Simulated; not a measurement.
# BaO: n-type power factor against doping

BaO (space group Fm3̄m, No. 225); a = 5.500 Å, at 300 K. Bands from Quantum ESPRESSO (PBE and spin–orbit coupling, 16 × 16 × 16 k-points) were interpolated to a fine mesh. The Boltzmann equation is solved for rigid bands with a constant relaxation time τ.

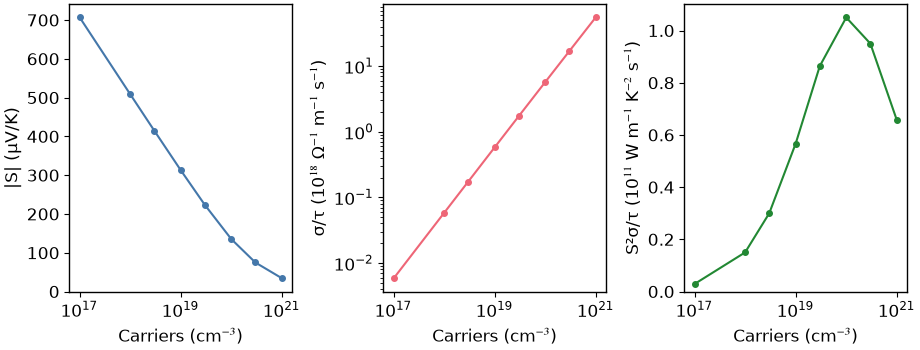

More electrons conduct better but lower |S|; S²σ weighs the two. Of the dopings shown, 10²⁰ cm⁻³ gives the largest S²σ/τ, 1.05 × 10¹¹ W m⁻¹ K⁻² s⁻¹, with |S| = 135 µV/K. To turn this into a power factor one needs τ, which these bands don't give: with τ = 10 fs it would be 10 µW cm⁻¹ K⁻². Dopants may not dissolve in such amounts.

Unless a measurement is named, the values are calculated.

Measured cost of this study's runs, whether or not they are used above (Quantum ESPRESSO's pw.x, BaO, 2 atoms, cutoff 84 Ry), all on 4 MPI ranks of Intel Xeon Platinum 8375C at 2.90GHz (Ice Lake), shared host:

| run | level | k-mesh | dense mesh | runs | wall time |
| --- | --- | --- | --- | --- | --- |
| SCF | PBE | 8×8×8 | – | 7 | 9.2 to 25 s each |
| states at fixed density | PBE | 18×18×18 | 18×18×18 | 1 | 70 s |
| bands at fixed density | PBE | – | – | 7 | 3.5 to 61 s each |
| SCF | PBE, spin-orbit | 8×8×8 | – | 1 | 31 s |
| states at fixed density | PBE, spin-orbit | 16×16×16 | 16×16×16 | 1 | 66 s |
| bands at fixed density | PBE, spin-orbit | – | – | 1 | 71 s |

Each time is that of one step. Some steps read the files of earlier runs, which need not all be listed here.

[This study's Quantum ESPRESSO runs used version 7.5.]
